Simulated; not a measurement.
# Bi₂Te₂Se: projected density of states

Bi₂Te₂Se, trigonal, space group R3̄m (No. 166), a = 4.322 Å and c = 31.757 Å. Computed with r²SCAN (a plane-wave cutoff of 500 eV and 8 × 8 × 8 k-points); the density of states was taken on 10 × 10 × 10 k-points. Zero is the top of the valence band.

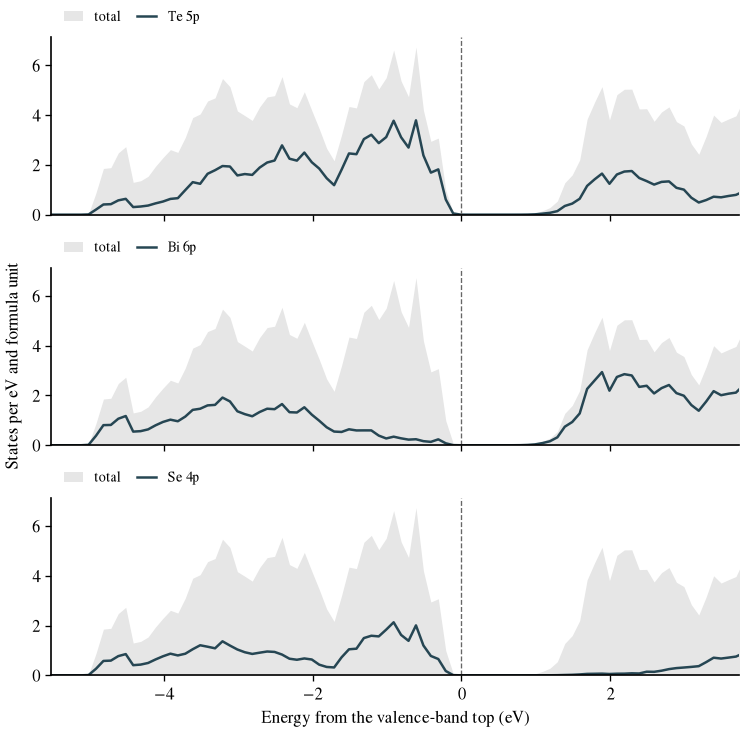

The uppermost 1 eV of the filled states is a mix of Te 5p (57 %) and Se 4p (29 %). Above the gap of 0.7 eV, the first 1.5 eV of empty states are a mix of Bi 6p (58 %) and Te 5p (32 %). The tallest filled peak in the plot stands near −0.6 eV and is a mix of Te 5p (57 %) and Se 4p (29 %).

r²SCAN as a rule gives too small a gap. Spin–orbit coupling is left out. It splits the 6p states of Bi by over 1 eV, which narrows such gaps, often by several tenths of an eV.

Run time: 30 s on 4 threads of Intel Xeon Platinum 8488C (Sapphire Rapids), shared host (SCF, fields at the nuclei and DOS, r2SCAN, Bi2Te2Se, 5 atoms, k-mesh 8×8×8, cutoff 500 eV, dense mesh 10×10×10).
